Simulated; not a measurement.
## La2O3 (P-3m1): top mode with the field, highest of q along x, y and z against volume, fitted and tested on a withheld row

System: La2O3 (P-3m1), 3 O and 2 La in the cell. From the study “Phonons of La2O3 (P-3m1) against volume”.

Method: DFT PBE, scalar-relativistic, plane waves, PAW; PAW set soft_1. Settings shared by all rows: cutoff 420 eV, 9×9×4 k-mesh. These are harmonic frequencies at zero temperature: anharmonic shifts, linewidths and thermal expansion are left out. Spin-orbit coupling is left out, which can matter for the heavy elements here. Only the zone centre was solved, so an instability at another wavevector cannot show here.

Each row is one cell with its response, relaxed at fixed volume as far as symmetry leaves anything free; energies are extrapolated to zero smearing, and E0 is that at rest; the axis is the Cartesian z axis of the cell; shape and atoms are relaxed in each cell where symmetry leaves them free.

Computed values, one withheld:

| volume (Å³/atom) | top mode with the field, highest of q along x, y and z (cm⁻¹) |
| --- | --- |
| 14.978 | ? |
| 15.311 | 576.09 |
| 15.644 | 566.06 |
| 15.977 | 556.17 |
| 16.31 | 546.41 |
| 16.476 | 541.58 |
| 16.643 | 536.82 |
| 16.975 | 527.44 |
| 17.308 | 518.17 |
| 17.641 | 509.11 |

**Question.** Fit the rows given and predict the top mode with the field, highest of q along x, y and z at volume = 14.978 Å³/atom.

**Law.** A mode with a constant Grüneisen parameter γ obeys ln ω = const − γ ln V, a straight line in u = ln(V/16.476). In symbols, ln ω = c0 + c1 u, with top mode with the field, highest of q along x, y and z in cm⁻¹.

**Fit.** Least squares on 9 rows: the means are -9.4711e-4 for u and 6.29452 for ln ω; the sums about the means are Sxx = 0.0171897 and Sxy = -0.0150094. So c1 = Sxy/Sxx = -0.87316 and c0 = 6.29452 − c1 × (-9.4711e-4) = 6.2937.

| volume (Å³/atom) | u | ln ω | computed | fit | computed − fit |
| --- | --- | --- | --- | --- | --- |
| 15.311 | -0.073333 | 6.3563 | 576.09 | 576.936 | -0.846 |
| 15.644 | -0.051817 | 6.3387 | 566.06 | 566.198 | -0.138 |
| 15.977 | -0.030755 | 6.3211 | 556.17 | 555.881 | 0.289 |
| 16.31 | -0.010126 | 6.3034 | 546.41 | 545.958 | 0.452 |
| 16.476 | 0 | 6.2945 | 541.58 | 541.152 | 0.428 |
| 16.643 | 0.010085 | 6.2857 | 536.82 | 536.408 | 0.412 |
| 16.975 | 0.029837 | 6.2680 | 527.44 | 527.236 | 0.204 |
| 17.308 | 0.049264 | 6.2503 | 518.17 | 518.368 | -0.198 |
| 17.641 | 0.068321 | 6.2327 | 509.11 | 509.813 | -0.703 |

The slope gives γ = −c1 = 0.873: the frequency falls as the cell expands.

**Prediction.** At volume = 14.978 Å³/atom, u = -0.095322, the fit gives ln ω = 6.3769, so the law predicts 588.120 cm⁻¹. The computed value is 586.28 cm⁻¹, 1.840 below the prediction (0.3 % of it). The row lies beyond the fitted rows, so this is an extrapolation.

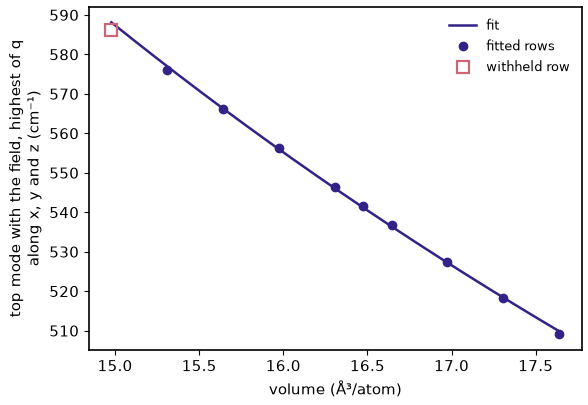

The rows, the fitted law and the withheld row.

Measured cost of this study's runs, whether or not they are used above (PBE, La2O3, 5 atoms, k-mesh 9×9×4, cutoff 420 eV), all on 4 threads of Intel Xeon 6975P-C (Granite Rapids), shared host:

| run | runs | wall time |
| --- | --- | --- |
| cell relaxation | 11 | 2.4 to 11 s each |
| DFPT phonons and Raman tensors | 1 | 3.3 min |
| DFPT phonons | 9 | 48 to 59 s each |

[Hosts, paths, dates, database ids (printed as entryN), source tags and the programs' standing remarks are cut or masked in the printed files.]
